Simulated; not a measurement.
System: V$_{2}$SnSe, space group P4/mmm (No. 123), 4 atoms in the cell.

```
V Sn Se
1.0
     3.10340    0.00000    0.00000
     0.00000    3.10340    0.00000
     0.00000    0.00000    6.88749
V Sn Se
2 1 1
Direct
  0.50000 0.50000 0.29261
  0.50000 0.50000 0.70739
  0.00000 0.00000 0.00000
  0.00000 0.00000 0.50000
```

Level of theory: DFT PBE, scalar-relativistic, plane waves, PAW, spin-polarised, 14×14×8 k mesh, 420 eV cutoff, Gaussian smearing of 0.1 eV.

What will the band structure and density of states look like? The path is Γ–X–M–Γ–Z–R–A–Z|X–R|M–A.

A metal: bands cross the Fermi level along this path. At M the nearest levels lie 0.54 eV below and 0.23 eV above the Fermi level. The density of states at the Fermi level isn't well fixed here: it changes fast, and within 0.3 eV it runs from 2.8 to 5.8 per eV and cell. By projected weight, the states within 0.3 eV of the Fermi level are V almost alone.

The structure is an invented one, so it need not be a known or stable phase.

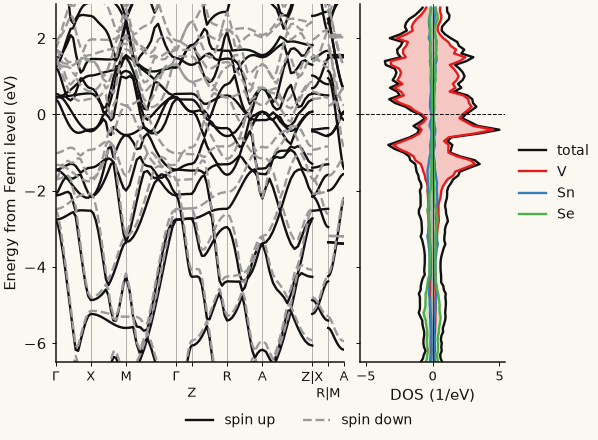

Band structure and density of states. Energies are counted from the Fermi level. The partial curves are projected on Löwdin-orthogonalised atomic shells. Spin-down states are drawn negative.

Run time: the run behind this (4 atoms in its input, 2 SCF iterations) took 2.2 min of wall time on one thread of Intel Xeon at 2.7 GHz, with a peak memory of 0.87 GiB. The command was `dft run input.yaml --threads 1 --pin off --max-ram 2560MiB --backend cpu --events-out ev --progress --plain --runs-dir out`. The host was shared, and the program was a development build.
